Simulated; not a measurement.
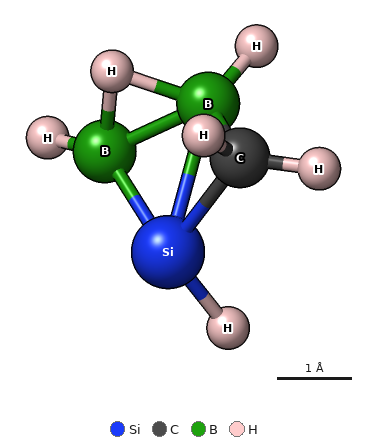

*The starting structure (ball-and-stick view, seen at a tilt).*

# Geometry relaxation of CH6B2Si

The run: geometry relaxation of CH6B2Si. Method and program: RKS PBE0-D4/def2-TZVP.

What the program printed
```
Functional definition: PBE0
  name "PBE0"
  cite "Adamo & Barone, J. Chem. Phys. 110, 6158 (1999) doi:10.1063/1.478522"
  cite "Perdew, Burke & Ernzerhof, Phys. Rev. Lett. 77, 3865 (1996) doi:10.1103/PhysRevLett.77.3865"
  parent pbe
  parameter a = 0.25
  parameter kappa = 0.804
  parameter beta = 0.06672455060314922
  exchange = (1 - a)*pbe_x(kappa = kappa, mu = beta*pi^2/3) + a*exact_x
  correlation = pbe_c(beta = beta)
1050 factors; their error is unknown
mean field evaluation 1: about -10348.3171 eV, gradient 5.8e1 eV
mean field evaluation 2: about -10333.5053 eV, gradient 8.7e1 eV
mean field evaluation 4: about -10357.7137 eV, gradient 5.6e0 eV
mean field evaluation 8: about -10357.8163 eV, gradient 1.1e-1 eV
mean field evaluation 16: about -10357.8427 eV, gradient 2.9e-4 eV
mean field -10357.84271660 eV, -380.6436990372 hartree, gradient 2.1e-5 eV, S^2 0.000000; 0 other end points of the search recorded, 0 dependent functions left out
the calculation of the forces begins
reference -10357.84275081 eV, -380.6437002943 hartree; 18, 18 occupied and 148, 148 virtual orbitals, 1050 factors
relax step   1: F+E_penalty+E_count = -10358.00935061 eV  Δ(F+E_penalty+E_count) = +0.000e0 eV  max|allowed force component| = 5.163e-1 eV/Å  Δτ_max = 0.0000 Å  (28 SCF iters, accepted)
these checks for a lower state are left out or cut short: starts, cluster_reference, orbital_swaps, neighbouring_geometries, increment
1050 factors; their error is unknown
mean field -10357.88093503 eV, -380.6451035384 hartree, gradient 2.4e-5 eV, S^2 0.000000; 0 other end points of the search recorded, 0 dependent functions left out
the calculation of the forces begins
reference -10357.88096914 eV, -380.6451047920 hartree; 18, 18 occupied and 148, 148 virtual orbitals, 1050 factors
relax step   2: F+E_penalty+E_count = -10358.04756048 eV  Δ(F+E_penalty+E_count) = -3.821e-2 eV  max|allowed force component| = 2.977e-1 eV/Å  Δτ_max = 0.0274 Å  (32 SCF iters, accepted)
these checks for a lower state are left out or cut short: starts, cluster_reference, orbital_swaps, neighbouring_geometries, increment
1050 factors; their error is unknown
mean field evaluation 32: about -10357.8896 eV, gradient 2.4e-5 eV
mean field -10357.88960809 eV, -380.6454222674 hartree, gradient 2.4e-5 eV, S^2 0.000000; 0 other end points of the search recorded, 0 dependent functions left out
the calculation of the forces begins
reference -10357.88964216 eV, -380.6454235197 hartree; 18, 18 occupied and 148, 148 virtual orbitals, 1050 factors
relax step   3: F+E_penalty+E_count = -10358.05606652 eV  Δ(F+E_penalty+E_count) = -8.506e-3 eV  max|allowed force component| = 7.788e-2 eV/Å  Δτ_max = 0.0175 Å  (32 SCF iters, accepted)
these checks for a lower state are left out or cut short: starts, cluster_reference, orbital_swaps, neighbouring_geometries, increment
1050 factors; their error is unknown
mean field -10357.89053966 eV, -380.6454565023 hartree, gradient 2.3e-5 eV, S^2 0.000000; 0 other end points of the search recorded, 0 dependent functions left out
the calculation of the forces begins
reference -10357.89057377 eV, -380.6454577555 hartree; 18, 18 occupied and 148, 148 virtual orbitals, 1050 factors
relax step   4: F+E_penalty+E_count = -10358.05695821 eV  Δ(F+E_penalty+E_count) = -8.917e-4 eV  max|allowed force component| = 5.633e-2 eV/Å  Δτ_max = 0.0104 Å  (32 SCF iters, accepted)
these checks for a lower state are left out or cut short: starts, cluster_reference, orbital_swaps, neighbouring_geometries, increment
1050 factors; their error is unknown
mean field -10357.89046613 eV, -380.6454538000 hartree, gradient 2.3e-5 eV, S^2 0.000000; 0 other end points of the search recorded, 0 dependent functions left out
the calculation of the forces begins
reference -10357.89050023 eV, -380.6454550531 hartree; 18, 18 occupied and 148, 148 virtual orbitals, 1050 factors
relax step   5: F+E_penalty+E_count = -10358.05677368 eV  Δ(F+E_penalty+E_count) = +1.845e-4 eV  max|allowed force component| = 1.159e-1 eV/Å  Δτ_max = 0.0247 Å  (31 SCF iters, rejected (line search))
these checks for a lower state are left out or cut short: starts, cluster_reference, orbital_swaps, neighbouring_geometries, increment
1050 factors; their error is unknown
mean field -10357.89086237 eV, -380.6454683613 hartree, gradient 2.3e-5 eV, S^2 0.000000; 0 other end points of the search recorded, 0 dependent functions left out
the calculation of the forces begins
reference -10357.89089650 eV, -380.6454696157 hartree; 18, 18 occupied and 148, 148 virtual orbitals, 1050 factors
relax step   6: F+E_penalty+E_count = -10358.05723004 eV  Δ(F+E_penalty+E_count) = -2.718e-4 eV  max|allowed force component| = 2.803e-2 eV/Å  Δτ_max = 0.0123 Å  (32 SCF iters, accepted)
these checks for a lower state are left out or cut short: starts, cluster_reference, orbital_swaps, neighbouring_geometries, increment
1050 factors; their error is unknown
mean field -10357.89104516 eV, -380.6454750787 hartree, gradient 2.3e-5 eV, S^2 0.000000; 0 other end points of the search recorded, 0 dependent functions left out
the calculation of the forces begins
reference -10357.89107928 eV, -380.6454763329 hartree; 18, 18 occupied and 148, 148 virtual orbitals, 1050 factors
relax step   7: F+E_penalty+E_count = -10358.05739887 eV  Δ(F+E_penalty+E_count) = -1.688e-4 eV  max|allowed force component| = 6.372e-3 eV/Å  Δτ_max = 0.0086 Å  (32 SCF iters, accepted)
these checks for a lower state are left out or cut short: starts, cluster_reference, orbital_swaps, neighbouring_geometries, increment
1050 factors; their error is unknown
mean field evaluation 64: about -10357.8911 eV, gradient 2.8e-4 eV
mean field -10357.89105621 eV, -380.6454754849 hartree, gradient 1.4e-5 eV, S^2 0.000000; 0 other end points of the search recorded, 0 dependent functions left out
the calculation of the forces begins
reference -10357.89109033 eV, -380.6454767389 hartree; 18, 18 occupied and 148, 148 virtual orbitals, 1050 factors
relax step   8: F+E_penalty+E_count = -10358.05740630 eV  Δ(F+E_penalty+E_count) = -7.437e-6 eV  max|allowed force component| = 2.451e-3 eV/Å  Δτ_max = 0.0017 Å  (23 SCF iters, accepted)
```

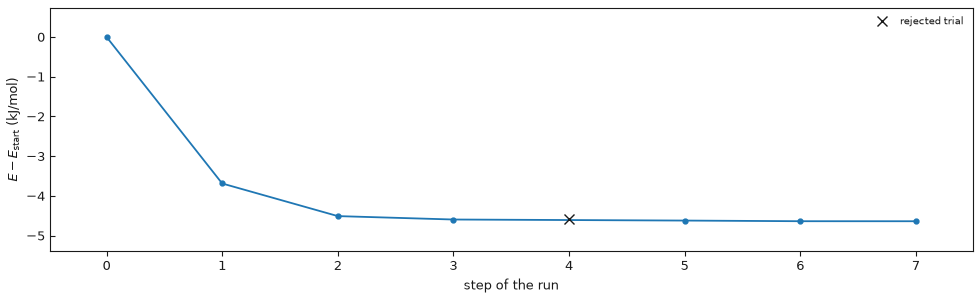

*Progress of the relaxation, step by step (the first geometry is step 0 here and step 1 in the log).*

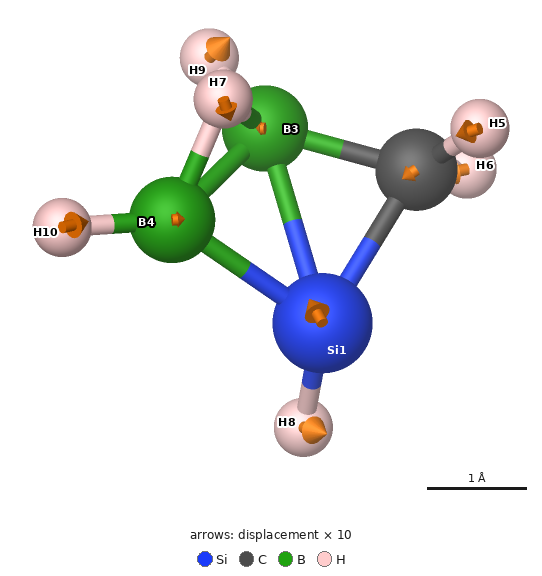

*The starting structure with the displacements as orange arrows, magnified 10 times (ball-and-stick view, seen at a tilt). The two geometries are laid on each other by the best rigid fit.*

The energy falls by 4.64 kJ/mol in 7 geometry steps. Largest force component: 0.52 eV/Å at the start, 0.0025 eV/Å at the end. The line search rejected the trial step at point 4 (counted from 0) and went back. The largest moves after the best rigid fit, 0.042 Å, are those of H8 and H9. Largest moves by element: H 0.042 Å, Si 0.037 Å, C 0.018 Å, B 0.014 Å. Distances before and after: Si1–C2 1.904 → 1.869 Å, Si1–B3 2.130 → 2.101 Å, Si1–B4 1.929 → 1.900 Å, B4–H7 1.348 → 1.323 Å. Among the angles that change: B3–Si1–H8 115.8° → 118.9°, B4–Si1–H8 118.3° → 120.6°. (Atoms are counted from 1 in the order of the input.)

```
1050 factors; their error is unknown
mean field -10357.89105621 eV, -380.6454754849 hartree, gradient 1.5e-5 eV, S^2 0.000000; 1 other end points of the search recorded, 0 dependent functions left out
the calculation of the forces begins
reference -10357.89109033 eV, -380.6454767389 hartree; 18, 18 occupied and 148, 148 virtual orbitals, 1050 factors
Total energy: -10358.05744043 eV, -380.6515899922 hartree
Atom 0 at     0.001801    -1.221701    -0.561627 Å, force    -0.002018     0.000244     0.000033 eV/Å
Atom 1 at    -1.246100     0.092144    -0.105419 Å, force     0.001164     0.001368    -0.002451 eV/Å
Atom 2 at     0.127335     0.559916     0.544917 Å, force    -0.001300    -0.000291     0.002376 eV/Å
Atom 3 at     1.465973    -0.038456    -0.301512 Å, force     0.000823     0.002077     0.002049 eV/Å
Atom 4 at    -1.623191     0.669353    -0.944744 Å, force    -0.000866     0.000042     0.000667 eV/Å
Atom 5 at    -2.041898    -0.155450     0.593427 Å, force     0.000279    -0.000434     0.000138 eV/Å
Atom 6 at     0.910427     1.157729    -0.406082 Å, force     0.000835    -0.002011    -0.001426 eV/Å
Atom 7 at    -0.063956    -2.520372     0.169202 Å, force     0.001390    -0.000162     0.000005 eV/Å
Atom 8 at     0.272367     1.101951     1.598586 Å, force    -0.000022    -0.000220    -0.000410 eV/Å
Atom 9 at     2.647112     0.036075    -0.302734 Å, force    -0.000285    -0.000613    -0.000982 eV/Å
Dipole moment:    -0.180362    -0.058926    -0.112659 e Å
```

Trajectory as extended XYZ (Å, eV, eV/Å), 8 frames, from step=1 to step=8
```
10
Properties=species:S:1:pos:R:3:forces:R:3 step=1 energy=-10358.00935
Si    0.0000   -1.2405   -0.5930   -0.0557   0.3217   0.4361
C    -1.2618    0.1004   -0.1064   -0.1111  -0.0367  -0.1761
B     0.1194    0.5600    0.5393    0.1019   0.0472   0.1802
B     1.4792   -0.0385   -0.2986   -0.0076   0.0935  -0.0408
H    -1.6424    0.6797   -0.9655    0.2014  -0.3045   0.4482
H    -2.0762   -0.1537    0.5960    0.4587   0.1177  -0.3520
H     0.9191    1.1828   -0.4091   -0.0165  -0.2759   0.1164
H    -0.0536   -2.5211    0.2097    0.0120   0.2562  -0.1928
H     0.2847    1.0751    1.6282   -0.0668  -0.1877  -0.4482
H     2.6815    0.0369   -0.3166   -0.5163  -0.0314   0.0289
10
Properties=species:S:1:pos:R:3:forces:R:3 step=2 energy=-10358.04756
Si   -0.0013   -1.2345   -0.5841   -0.0087   0.2977   0.2436
C    -1.2511    0.1001   -0.1064   -0.0106  -0.1120  -0.0916
B     0.1206    0.5583    0.5433    0.0920  -0.0213  -0.0246
B     1.4682   -0.0375   -0.2995   -0.0757   0.0305  -0.0417
H    -1.6271    0.6721   -0.9559    0.0555  -0.0756   0.1342
H    -2.0541   -0.1530    0.5889    0.1156   0.0361  -0.0925
H     0.9105    1.1731   -0.4050    0.0039  -0.1575   0.0646
H    -0.0542   -2.5093    0.2004   -0.0051   0.0601  -0.0725
H     0.2839    1.0763    1.6136   -0.0326  -0.0552  -0.1319
H     2.6547    0.0357   -0.3112   -0.1342  -0.0028   0.0125
10
Properties=species:S:1:pos:R:3:forces:R:3 step=3 energy=-10358.05607
Si    0.0003   -1.2227   -0.5713   -0.0093   0.0582   0.0490
C    -1.2481    0.0970   -0.1057    0.0268  -0.0779  -0.0575
B     0.1224    0.5570    0.5411    0.0763   0.0036   0.0108
B     1.4657   -0.0365   -0.3011   -0.0653  -0.0154  -0.0299
H    -1.6231    0.6678   -0.9488   -0.0169   0.0321  -0.0224
H    -2.0450   -0.1542    0.5888   -0.0211  -0.0031   0.0263
H     0.9099    1.1616   -0.4032    0.0006  -0.0064   0.0053
H    -0.0585   -2.5044    0.1888   -0.0022  -0.0224  -0.0128
H     0.2801    1.0794    1.6016   -0.0099   0.0255   0.0238
H     2.6460    0.0363   -0.3060    0.0210   0.0058   0.0075
10
Properties=species:S:1:pos:R:3:forces:R:3 step=4 energy=-10358.05696
Si    0.0005   -1.2224   -0.5662    0.0004   0.0139   0.0161
C    -1.2462    0.0947   -0.1062   -0.0294  -0.0333  -0.0302
B     0.1240    0.5576    0.5427    0.0563   0.0160   0.0296
B     1.4639   -0.0368   -0.3026   -0.0026  -0.0121  -0.0130
H    -1.6212    0.6687   -0.9481   -0.0108   0.0129  -0.0076
H    -2.0429   -0.1538    0.5902   -0.0160  -0.0009   0.0119
H     0.9095    1.1605   -0.4026    0.0024  -0.0003  -0.0060
H    -0.0597   -2.5117    0.1814   -0.0024  -0.0098  -0.0082
H     0.2775    1.0882    1.6007   -0.0115   0.0095   0.0058
H     2.6445    0.0363   -0.3053    0.0137   0.0041   0.0017
10
Properties=species:S:1:pos:R:3:forces:R:3 step=5 energy=-10358.05677 accepted=F
Si    0.0026   -1.2208   -0.5622   -0.0258  -0.0159   0.0072
C    -1.2485    0.0905   -0.1031    0.1159  -0.0002  -0.0117
B     0.1303    0.5579    0.5444   -0.0528   0.0290  -0.0194
B     1.4694   -0.0403   -0.3015   -0.0455   0.0239   0.0158
H    -1.6256    0.6685   -0.9413   -0.0081   0.0143  -0.0081
H    -2.0425   -0.1562    0.5975    0.0000  -0.0128   0.0048
H     0.9117    1.1545   -0.4124   -0.0126  -0.0138   0.0160
H    -0.0704   -2.5229    0.1622    0.0137   0.0018   0.0002
H     0.2731    1.1078    1.5939    0.0085  -0.0042   0.0112
H     2.6498    0.0423   -0.2935    0.0068  -0.0222  -0.0160
10
Properties=species:S:1:pos:R:3:forces:R:3 step=6 energy=-10358.05723
Si    0.0015   -1.2224   -0.5619    0.0014   0.0173   0.0075
C    -1.2454    0.0940   -0.1056   -0.0077  -0.0217  -0.0176
B     0.1263    0.5602    0.5447    0.0218  -0.0245   0.0052
B     1.4660   -0.0382   -0.3028   -0.0280  -0.0073   0.0069
H    -1.6204    0.6694   -0.9467   -0.0088   0.0046  -0.0074
H    -2.0419   -0.1531    0.5920   -0.0084   0.0018   0.0062
H     0.9109    1.1585   -0.4030    0.0023   0.0129  -0.0072
H    -0.0614   -2.5179    0.1750   -0.0009  -0.0007  -0.0042
H     0.2675    1.0953    1.6018    0.0154   0.0135   0.0043
H     2.6467    0.0355   -0.3096    0.0129   0.0041   0.0063
10
Properties=species:S:1:pos:R:3:forces:R:3 step=7 energy=-10358.05740
Si    0.0012   -1.2215   -0.5614    0.0036  -0.0022   0.0003
C    -1.2464    0.0926   -0.1053    0.0046  -0.0010   0.0004
B     0.1273    0.5600    0.5454   -0.0030  -0.0018  -0.0040
B     1.4657   -0.0388   -0.3013    0.0009   0.0064  -0.0001
H    -1.6230    0.6688   -0.9456   -0.0012   0.0028   0.0025
H    -2.0424   -0.1545    0.5934   -0.0013  -0.0006   0.0004
H     0.9101    1.1576   -0.4057    0.0030  -0.0021  -0.0005
H    -0.0622   -2.5205    0.1690   -0.0029  -0.0006   0.0009
H     0.2725    1.1018    1.5991   -0.0009  -0.0003  -0.0002
H     2.6470    0.0356   -0.3034   -0.0026  -0.0006   0.0001
10
Properties=species:S:1:pos:R:3:forces:R:3 step=8 energy=-10358.05741
Si    0.0018   -1.2217   -0.5616   -0.0020   0.0002   0.0000
C    -1.2461    0.0921   -0.1054    0.0012   0.0014  -0.0025
B     0.1273    0.5599    0.5449   -0.0013  -0.0003   0.0024
B     1.4660   -0.0385   -0.3015    0.0008   0.0021   0.0020
H    -1.6232    0.6694   -0.9447   -0.0009   0.0000   0.0007
H    -2.0419   -0.1555    0.5934    0.0003  -0.0004   0.0001
H     0.9104    1.1577   -0.4061    0.0008  -0.0020  -0.0014
H    -0.0640   -2.5204    0.1692    0.0014  -0.0002   0.0000
H     0.2724    1.1020    1.5986    0.0000  -0.0002  -0.0004
H     2.6471    0.0361   -0.3027   -0.0003  -0.0006  -0.0010
```

The run was set up as follows.

Input
```yaml
crystal:
  periodic: [false, false, false]
  atoms:
    - {symbol: Si, position_ang: [-0.000044, -1.240535, -0.592979]}
    - {symbol: C, position_ang: [-1.261809, 0.100415, -0.106386]}
    - {symbol: B, position_ang: [0.119398, 0.560000, 0.539266]}
    - {symbol: B, position_ang: [1.479168, -0.038483, -0.298636]}
    - {symbol: H, position_ang: [-1.642373, 0.679683, -0.965461]}
    - {symbol: H, position_ang: [-2.076181, -0.153663, 0.595983]}
    - {symbol: H, position_ang: [0.919106, 1.182777, -0.409050]}
    - {symbol: H, position_ang: [-0.053622, -2.521075, 0.209736]}
    - {symbol: H, position_ang: [0.284685, 1.075127, 1.628171]}
    - {symbol: H, position_ang: [2.681543, 0.036944, -0.316629]}
basis:
  gaussian: {orbitals: def2-TZVP}
hamiltonian: {xc: pbe0, dispersion: d4}
relax: {f_tol: 0.005, max_steps: 200}
```

Command:
```bash
dft run in.yaml --threads 2 --pin off --events-out ev --progress --plain --max-ram 4352MiB
```

Summary

| quantity | value |
| --- | --- |
| outcome | converged |
| total energy | −10358.0574 eV |
| mean-field energy | −10357.8911 eV |
| dispersion energy | −0.1664 eV |
| SCF solution under orbital rotations | stable |
| largest force (length of the vector) at the end | 0.003 eV/Å |
| dipole moment | 1.06 D |
| hardware | 2 threads of Intel Xeon @ 3.00GHz, 11 GiB of memory available, shared host |
| wall time | 36 s (CPU time 68 s) |
| peak memory | 0.37 GiB |
